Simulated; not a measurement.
## ThTi2O6 (C2/m):V_O (site 2), thermodynamic levels from a 72-atom cell

Aim: at which Fermi levels does V_O (site 2) in ThTi2O6 (C2/m) change its charge? The model is a cell of 72 host atoms with 1 O taken out.

Program: an electronic-structure code. Level of theory: place-levels on PBEsol runs: charge-transition levels and formation energies with image-charge correction and potential alignment at the atomic sites; PAW set soft_1. Results are calculated unless marked as measured.

## 1. The structure

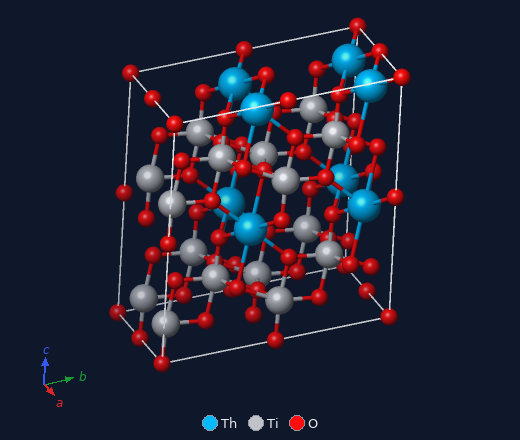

The starting structure, seen slightly off an axis (thorium blue, titanium light grey, oxygen red). Bonds to atoms that aren't drawn are left out. Some periodic images of atoms are drawn too.

The cell holds 71 atoms: 8 Th, 16 Ti and 47 O. Cell: a = 7.618 Å, b = 10.564 Å, c = 13.084 Å, α = 71.9°, β = 73.1°, γ = 68.9°. It derives from ThTi2O6 (space group C2/m). Nearest the centre at fractional (0.173, 0.602, 0.553): Ti29 at 1.87 Å, Th28 at 2.32 Å, Th63 at 2.32 Å, O66 at 2.63 Å, O31 at 2.63 Å, O9 at 2.65 Å, O34 at 2.74 Å, O14 at 3.17 Å.

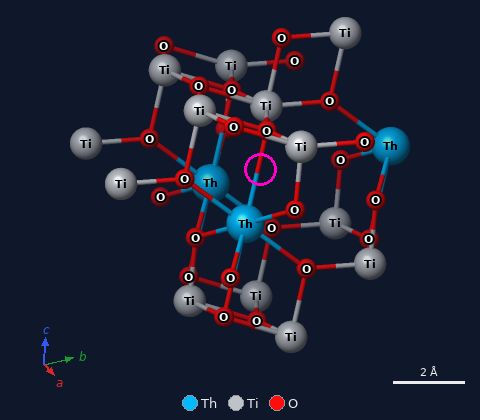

The atoms within 5 Å of the centre. A ring marks the centre wherever it is empty.

Coordinates:

```xyz
71
Lattice="0.0000 -7.6176 0.0000 -9.8532 -3.8088 0.0370 -2.9386 -3.8088 -12.1679" Properties=species:S:1:pos:R:3 pbc="T T T"
Th    0.0000    0.0000    0.0000
Ti   -1.8246   -1.9044   -2.3883
Ti   -4.5713   -5.7132   -3.6772
O    -1.3287   -3.8088   -2.4441
O    -5.0672   -3.8088   -3.6214
O    -1.1595   -1.9044   -0.6417
O    -2.7883   -5.7132   -4.1853
O    -3.6076   -1.9044   -1.8801
O    -5.2365   -5.7132   -5.4238
Th   -1.4693   -1.9044   -6.0840
Ti   -3.2939   -3.8088   -8.4722
Ti   -6.0406   -7.6176   -9.7612
O    -2.7980   -5.7132   -8.5281
O    -6.5364   -5.7132   -9.7053
O    -2.6287   -3.8088   -6.7257
O    -4.2576   -7.6176  -10.2693
O    -5.0769   -3.8088   -7.9641
O    -6.7057   -7.6176  -11.5077
Th   -4.9266   -1.9044    0.0185
Ti   -6.7512   -3.8088   -2.3698
Ti   -9.4979   -7.6176   -3.6587
O    -6.2554   -5.7132   -2.4256
O    -9.9938   -5.7132   -3.6029
O    -6.0861   -3.8088   -0.6232
O    -7.7149   -7.6176   -4.1668
O    -8.5342   -3.8088   -1.8617
O   -10.1631   -7.6176   -5.4053
Th   -6.3959   -3.8088   -6.0655
Ti   -8.2205   -5.7132   -8.4537
Ti  -10.9672   -9.5221   -9.7427
O    -7.7247   -7.6176   -8.5096
O   -11.4631   -7.6176   -9.6869
O    -9.1842   -9.5221  -10.2508
O   -10.0035   -5.7132   -7.9456
O   -11.6324   -9.5221  -11.4892
Th    0.0000   -3.8088    0.0000
Ti   -1.8246   -5.7132   -2.3883
Ti   -4.5713   -9.5221   -3.6772
O    -1.3287   -7.6176   -2.4441
O    -5.0672   -7.6176   -3.6214
O    -1.1595   -5.7132   -0.6417
O    -2.7883   -9.5221   -4.1853
O    -3.6076   -5.7132   -1.8801
O    -5.2365   -9.5221   -5.4238
Th   -1.4693   -5.7132   -6.0840
Ti   -3.2939   -7.6176   -8.4722
Ti   -6.0406  -11.4265   -9.7612
O    -2.7980   -9.5221   -8.5281
O    -6.5364   -9.5221   -9.7053
O    -2.6287   -7.6176   -6.7257
O    -4.2576  -11.4265  -10.2693
O    -5.0769   -7.6176   -7.9641
O    -6.7057  -11.4265  -11.5077
Th   -4.9266   -5.7132    0.0185
Ti   -6.7512   -7.6176   -2.3698
Ti   -9.4979  -11.4265   -3.6587
O    -6.2554   -9.5221   -2.4256
O    -9.9938   -9.5221   -3.6029
O    -6.0861   -7.6176   -0.6232
O    -7.7149  -11.4265   -4.1668
O    -8.5342   -7.6176   -1.8617
O   -10.1631  -11.4265   -5.4053
Th   -6.3959   -7.6176   -6.0655
Ti   -8.2205   -9.5221   -8.4537
Ti  -10.9672  -13.3309   -9.7427
O    -7.7247  -11.4265   -8.5096
O   -11.4631  -11.4265   -9.6869
O    -7.5554   -9.5221   -6.7072
O    -9.1842  -13.3309  -10.2508
O   -10.0035   -9.5221   -7.9456
O   -11.6324  -13.3309  -11.4892
```

The host's dielectric constants go in as inputs: principal values (5.17, 5.68, 5.77) for the electrons alone, principal values (19.78, 32.54, 40.35) with the ions, from a response run on this crystal (DFPT, PBEsol) at that run's own cell.

The cell's shortest repeat is 7.6 Å.

## 2. Charge states

A transition level is the Fermi level at which two charge states cost the same, so each charge needs its own total energy, at its own relaxed structure.

Random displacements of about 0.05 Å break the site symmetry at the start, so that the relaxation can reach a distorted minimum if there is one. Forces are taken at the zone centre alone. The cell holds 1 electron more than the neutral one, with a uniform background that keeps it neutral on the whole. The electron count is odd, so at least one spin is unpaired; this run locks the moment at 1 μB.

One state's input; the others differ in charge, spin, start and seed, and in occupations where the table says so.

Input file qm1_M1.relax_smeared/input.yaml:

```yaml
crystal:
  lattice:
    - [0.0, -3.80882009, 0.0]
    - [-4.92662436, -1.90441005, 0.01848505]
    - [-1.46928138, -1.90441005, -6.08396302]
  atoms:
    - { symbol: Th, position: [0.0, 0.0, 0.0] }
    - { symbol: Ti, position: [0.176814, 0.253052, 0.39332] }
    - { symbol: Ti, position: [0.823186, 0.746948, 0.60668] }
    - { symbol: O, position: [0.724027, 0.149763, 0.402183] }
    - { symbol: O, position: [0.275973, 0.850237, 0.597817] }
    - { symbol: O, position: [0.345101, 0.203703, 0.106094] }
    - { symbol: O, position: [0.975249, 0.360478, 0.689024] }
    - { symbol: O, position: [0.024751, 0.639522, 0.310976] }
    - { symbol: O, position: [0.654899, 0.796297, 0.893906] }
  supercell: [2, 2, 2]
  defects: [{ vacancy: 32 }]
total_charge: -1
basis:
  ecutwfc: 420
  xc_grid: 2
hamiltonian:
  xc: pbesol
  pseudopotentials: { kind: paw, paw: { folder: soft_1 }, xc_functional: pbe }
kpoints:
  mp_grid: { grid: [1, 1, 1] }
magnetization:
  spin_polarized: true
  initial_magnetization: 1
  spin_locking: { lock_magnetization: hard }
scf:
  occupations: { method: fermi_dirac, width: 0.01 }
  max_iter: 60
output:
  forces: true
  charged_corrections:
    epsilon: [[5.55, 0.0, 0.29], [0.0, 5.68, 0.0], [0.29, 0.0, 5.39]]
    static_epsilon: [[24.55, 0.0, 6.17], [0.0, 40.35, 0.0], [6.17, 0.0, 27.77]]
    defect_position: [0.172551, 0.601852, 0.553047]
relax:
  f_tol: 0.02
  max_steps: 60
  random_displacement: { amplitude: 0.05, seed: 9740 }
checkpoint:
  write: "../qm1_M1.relax_smeared.run"
  compress: false
  write_wavefunctions: true
  write_every: 100000
```

On the command line:

```
> dft run input.yaml --threads 4 --pin off --max-ram 17899MiB --backend cpu --events-out ev --progress --plain --runs-dir out
```

The energy is taken again at one point at (¼, ¼, ¼), on the same structure.

The run of this state that the levels use, under PBEsol:

Input file qm1_M1.semi/input.yaml:

```yaml
crystal:
  checkpoint: "../qm1_M1.relax_smeared.run"
  host: checkpoint
total_charge: -1
basis:
  ecutwfc: 420
  xc_grid: 2
hamiltonian:
  xc: pbesol
  pseudopotentials: { kind: paw, paw: { folder: soft_1 }, xc_functional: pbe }
kpoints:
  mp_grid: { grid: [1, 1, 1], shift: [0.25, 0.25, 0.25] }
magnetization:
  spin_polarized: true
  initial_magnetization: 1
  spin_locking: { lock_magnetization: hard }
scf:
  occupations: { method: fermi_dirac, width: 0.01 }
  max_iter: 60
output:
  forces: true
  charged_corrections:
    epsilon: [[5.55, 0.0, 0.29], [0.0, 5.68, 0.0], [0.29, 0.0, 5.39]]
    static_epsilon: [[24.55, 0.0, 6.17], [0.0, 40.35, 0.0], [6.17, 0.0, 27.77]]
    defect_position: [0.172551, 0.601852, 0.553047]
  eigenvalues: true
  eigenstates: { localisation: true }
  populations: true
  efg: {}
  write_density: true
  write_potential: true
  volumetric_format: npy
checkpoint:
  read: "../qm1_M1.relax_smeared.run"
  write: "../qm1_M1.semi.run"
  compress: false
  write_wavefunctions: false
  write_every: 100000
```

Relaxations under PBEsol at the zone centre alone; times on 4 threads of Arm Neoverse V2, shared host:

```
charge  moment (μB)  occupations        outcome  steps  largest displacement against the far atoms (Å)     time
    −1            1        fixed  not converged      1                                               -  2.3 min
    −1            1  fermi-dirac      converged      8                                            0.19  5.5 min
     0            0        fixed  not converged      1                                               -     48 s
     0            0  fermi-dirac      converged     19                                            0.30  3.4 min
    +1            1        fixed      converged     10                                            0.20    3 min
    +2            0        fixed      converged      8                                            0.29     70 s
```

Single points under PBEsol at one point at (¼, ¼, ¼); times on 4 threads of Arm Neoverse V2, shared host:

```
charge  moment (μB)  occupations    outcome     time
    −1            1  fermi-dirac  converged  2.1 min
     0            0  fermi-dirac  converged     40 s
    +1            1  fermi-dirac  converged     85 s
    +2            0  fermi-dirac  converged     36 s
```

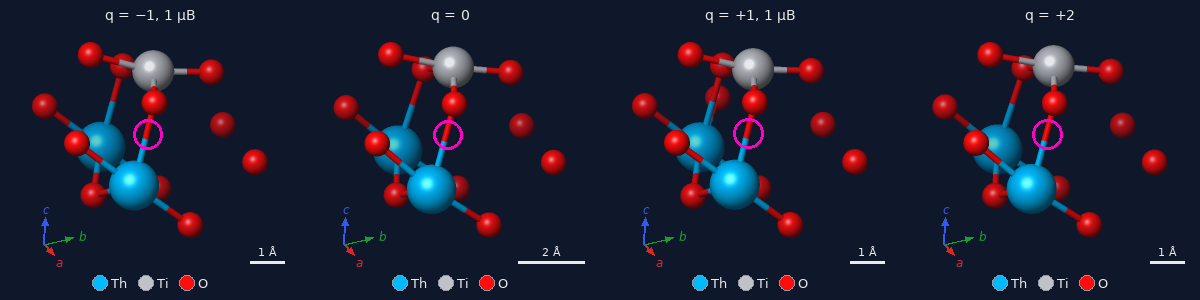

The structures near the centre after relaxation with PBEsol, by charge. A ring marks the centre wherever it is empty. Bonds to atoms that aren't drawn are left out.

Distances (Å) from the ideal centre to the nearest atoms after relaxation with PBEsol:

```
charge  moment (μB)       1.       2.       3.      4.       5.       6.
    −1            1  Ti 2.00  Th 2.37  Th 2.38  O 2.46   O 2.47   O 2.48
     0            0  Ti 2.16   O 2.39   O 2.39  O 2.42  Th 2.48  Th 2.48
    +1            1  Ti 2.02  Th 2.36  Th 2.40  O 2.46   O 2.46   O 2.50
    +2            0  Ti 2.16   O 2.38   O 2.39  O 2.45  Th 2.46  Th 2.47
```

## 3. Placing the levels, PBEsol

A charged cell interacts with its images and the background, and its potential has another zero than the host's. place-levels removes the first by a point-charge model, screened by the static dielectric constant since the ions have relaxed around the charge, and the second by comparing potentials at atoms far from the defect.

The host is a run of the defect-free crystal in the same cutoffs, grids and k-points, so that basis and sampling errors cancel in part in the differences. The host is run in a cell of 9 atoms on a matching mesh. Its band edges are searched through the zone by a band path, so the gap is smaller than, or equal to, that on the mesh. Chemical potentials are energies per atom of O (O2 molecule), run with the same functional and cutoff.

Input file levels.semi.yaml:

```yaml
host:
  run: host.semi.run
states: [qm1_M1.semi.run, q0.semi.run, qp1_M1.semi.run, qp2.semi.run]
geometry_from:
  qm1_M1.semi.run: qm1_M1.relax_smeared.run
  q0.semi.run: q0.relax_smeared.run
  qp1_M1.semi.run: qp1_M1.relax.run
  qp2.semi.run: qp2.relax.run
  host.semi.run: host.relax.run
chemical_potentials:
  O:
    energy: -558.291301
    dataset: <sha256 of the dataset>
```

On the command line:

```
> dft place-levels levels.semi.yaml -- --threads 4 --pin off --max-ram 17899MiB
```

Numbers of over 12 decimals in the logs are rounded to 6 here.

Log:

```text
[... repeated set-up lines and file paths are left out, and long positions are rounded to six places ...]
(+2/+1) 2.901 eV above the valence edge, 0.081 eV under the conduction edge
(+1/0) 2.992 eV above the valence edge (+3.283 eV without the band-filling correction), in the conduction band
(0/-1) 3.057 eV above the valence edge (+2.930 eV without the band-filling correction), in the conduction band
formation energy of charge +2: -0.043 eV with the Fermi level at the valence edge
formation energy of charge +1: +2.858 eV with the Fermi level at the valence edge
formation energy of charge 0: +5.849 eV with the Fermi level at the valence edge
formation energy of charge -1: +8.906 eV with the Fermi level at the valence edge
  edges by pbesol, gap 2.982 eV; the host is sampled to repeats of 10.56 Å
  the defect's cells are sampled to repeats of 10.56 Å, like sampling
  charge +2: -170577.1247 eV with its correction of -0.034 eV, at epsilon [[24.55, 0, 6.17], [0, 40.35, 0], [6.17, 0, 27.77]], aligned at sites: -0.1402 eV, mean over 57 atomic sites at or beyond 3.81 Å from the host's site at [0.1723, 0.6024, 0.5531] by the [...]
  charge +1: -170565.7373 eV with its correction of -0.050 eV, at epsilon [[24.55, 0, 6.17], [0, 40.35, 0], [6.17, 0, 27.77]], aligned at sites: -0.1119 eV, mean over 57 atomic sites at or beyond 3.81 Å from the host's site at [0.1723, 0.6024, 0.5531] by the [...]
  charge 0: +0.000 eV for its dipole among its images, +0.000 omitted
  states[1] (q0.semi.run): levels filled in part (TS 0.007 eV): its energy is of no whole electron's
  charge -1: -170542.5505 eV with its correction of +0.018 eV, at epsilon [[24.55, 0, 6.17], [0, 40.35, 0], [6.17, 0, 27.77]], aligned at sites: +0.0438 eV, mean over 57 atomic sites at or beyond 3.81 Å from the host's site at [0.1723, 0.6024, 0.5531] by the [...]
  states[0] (qm1_M1.semi.run): levels filled in part (TS 0.006 eV): its energy is of no whole electron's
  of states[3] (qp2.semi.run): how wide its charge is, is not read beside other atoms or cores, and a band state would take no correction. [...]
  of states[2] (qp1_M1.semi.run): how wide its charge is, is not read beside other atoms or cores, and a band state would take no correction. [...]
  of states[1] (q0.semi.run): a band-filling correction moves a carrier to the host's band edge, which changes its energy by -0.291 eV; [...]
  of states[0] (qm1_M1.semi.run): how wide its charge is, is not read beside other atoms or cores, and a band state would take no correction. [...]
```

It took 0.24 s on 4 threads of Arm Neoverse V2, shared host.

Levels between the charges placed, in eV above the valence top:

```
        gap (eV)  (+2/+1)  (+1/0)  (0/−1)
PBEsol      2.98     2.90    2.99    3.06
```

Corrections by state:

```
charge  moment (μB)  image terms and alignment (eV)  band filling (eV)                                  ε used  over the lowest of its charge, as the program ranks them, band filling apart (eV)
    +2          0.0                          -0.034                  -  principal values (19.78, 32.54, 40.35)                                                                              0.000
    +1          1.0                          -0.050                  -  principal values (19.78, 32.54, 40.35)                                                                              0.000
     0          0.0                           0.000             -0.291                                       -                                                                              0.000
    −1          1.0                           0.018             -0.165  principal values (19.78, 32.54, 40.35)                                                                              0.000
```

From the program's caveats on the states, each cut to its opening words:

- charge +2, +1 (1 μB), −1 (1 μB): how wide its charge is, is not read beside other atoms or cores, and a band state would take no correction
- charge +2: the host's ions (past the first shell or, of a walk that freed a part, those that it held) aren't shown at rest: they stand up to 0.259 Å off their sites, 1.20 [...]
- charge +1 (1 μB): its sublattices stand up to 0.0198 Å off the host's, which by the two runs' forces adds about +0.01 eV to its energy against the host's, and moves the band [...]
- charge 0: a band-filling correction moves a carrier to the host's band edge, which changes its energy by -0.291 eV
- charge 0: its sublattices stand up to 0.0515 Å off the host's, which by the two runs' forces adds about +0.04 eV to its energy against the host's, and moves the band [...]
- charge −1 (1 μB): a band-filling correction moves a carrier to the host's band edge, which changes its energy by -0.165 eV
- charge −1 (1 μB): its alignment with the host at atomic sites is doubtful: the mean over the far sites moves by -0.0508 eV from their farther parts to their nearer, more than [...]
- charge −1 (1 μB): the host's ions (past the first shell or, of a walk that freed a part, those that it held) aren't shown at rest: they stand up to 0.189 Å off their sites, 1.61 [...]
- charge −1 (1 μB): its sublattices stand up to 0.0224 Å off the host's, which by the two runs' forces adds about -0.01 eV to its energy against the host's, and moves the band [...]
- charge −1 (1 μB): its displacements don't fall off away from the defect: farther atoms stand 0.023 Å off the host's places

Chemical potentials of the elements' reference phases, run alike. Formation energies (elemental references), with the Fermi level at the valence top and at the conduction bottom (gap 2.98 eV):

```
charge  at valence top (eV)  at conduction bottom (eV)  correction included (eV)
    +2                -0.04                       5.92                     -0.03
    +1                 2.86                       5.84                     -0.05
     0                 5.85                       5.85                     -0.29
    −1                 8.91                       5.92                     -0.15
```

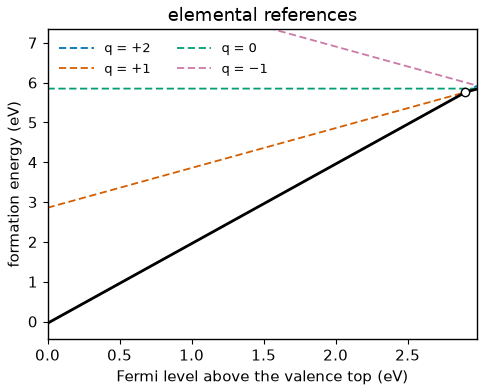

Formation energy against Fermi level; the thick line follows the lowest charge state and circles mark the transition levels.

The charge transition levels (eV, zero at the valence-band top of the host):

```
      conduction bottom  valence top
V_O2               2.98         0.00
```

```
        level  energy (eV)
V_O2  (+2/+1)         2.90
V_O2   (+1/0)         2.99
V_O2   (0/−1)         3.06
```

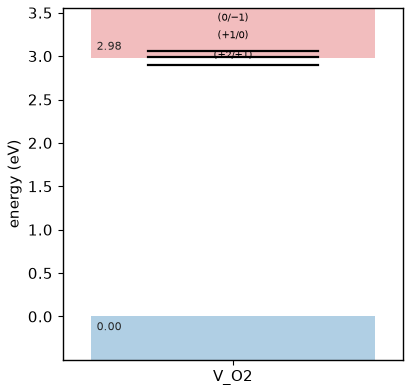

Charge transition levels. Shaded: valence and conduction bands.

## 4. Another choice

The levels are placed again with one choice changed, to see how much they rest on it.

levels.semi.try.yaml is levels.semi.yaml with these lines changed:

```diff
+epsilon: 1.0001
+static_epsilon: 1.0001
```

On the command line:

```
> dft place-levels levels.semi.try.yaml -- --threads 4 --pin off --max-ram 17899MiB
```

Log:

```text
(+2/+1) 0.044 eV beneath the valence edge (-1.160 eV without the band-filling correction), in the valence band
(+1/0) 1.932 eV above the valence edge, 1.050 eV under the conduction edge
[...]
formation energy of charge +2: +4.252 eV with the Fermi level at the valence edge
formation energy of charge +1: +4.208 eV with the Fermi level at the valence edge
formation energy of charge 0: +6.141 eV with the Fermi level at the valence edge
formation energy of charge -1: +9.123 eV with the Fermi level at the valence edge
  edges by pbesol, gap 2.982 eV; the host is sampled to repeats of 10.56 Å
[... the lines on each state left out ...]
```

The job ended after 0.22 s (4 threads of Arm Neoverse V2, shared host).

The change: no screening of the image charge.

Levels in eV above the valence top; the changed ones are not the defect's:

```
           gap (eV)  (+2/+1)  (+1/0)  (0/−1)
  changed      2.98    -0.04    1.93    2.98
as set up      2.98     2.90    2.99    3.06
```

The largest shift is 2.94 eV, band-filling terms included.

## 5. Summary of results

| Item | Value |
| --- | --- |
| gap of the host | 2.98 eV (PBEsol) |
| level (plus 2/plus 1) | 2.90 eV above the valence top |
| level (plus 1/0) | 2.99 eV above the valence top, past the conduction bottom (3.28 eV above the valence top without the band-filling term) |
| level (0/minus 1) | 3.06 eV above the valence top, past the conduction bottom (2.93 eV above the valence top without the band-filling term) |
| lowest of the charges placed, just above the valence top (0.02 eV) | +2 |
| lowest of the charges placed, just below the conduction bottom (0.02 eV) | +1 |
| lowest formation energy at mid-gap of the charges run, elemental references | 2.94 eV |

**Reading.** Of the charges placed (−1, 0, +1 and +2), the lowest changes at 2.90 eV (+2/+1) above the valence top, in a gap of 2.98 eV. (+2/+1) lies 0.08 eV from a band edge, less than the doubt on such levels. Charges above +2 were not placed, so these runs say nothing of levels that involve them. States placed: +2 at 0 μB; +1 at 1 μB; 0 at 0 μB; −1 at 1 μB. Other spin states or structures, where not listed, weren't placed. The program finds carriers beyond a band edge of the host and adds a band-filling term at charge −1 (-0.16 eV) and 0 (-0.29 eV); steps to such a charge show no bound level, and a defect level inside a band would be read the same way. Charge 0 ran without spin polarisation alone, with filled and empty levels under 1 eV apart; a triplet, if lower, would move its levels. The program doubts the alignment of potentials for at least one state, a sign that the cell is small. Keep in mind: one k-point off the zone centre stands for the whole zone; the images are only 7.6 Å apart; PBEsol makes the gap too small and tends to spread out bound carriers; where a gas molecule sets a chemical potential or the host's formation energy, its binding is uncorrected; spin–orbit coupling, which can matter with heavy atoms, is left out; force components of up to 0.27 eV/Å remain in a run at the final settings.

[Logs are printed without paths, hosts, clocks, repeated set-up lines and the standing remarks that a program may print on its own settings, such as how far it seeks lower states.]

[Hosts, paths, dates, database ids (printed as entryN), source tags and the programs' standing remarks are cut or masked in the printed files.]

[Where a table of states has a column of steps, it counts the stored structures, which are thinned; the runs took as many ionic steps or more.]

[A defect's name tells the site on which it was built; relaxed atoms can leave that site.]

[For some hosts the program warned that the k-mesh of the response run may be too coarse for force constants and the static dielectric constant; such warnings are not shown here.]
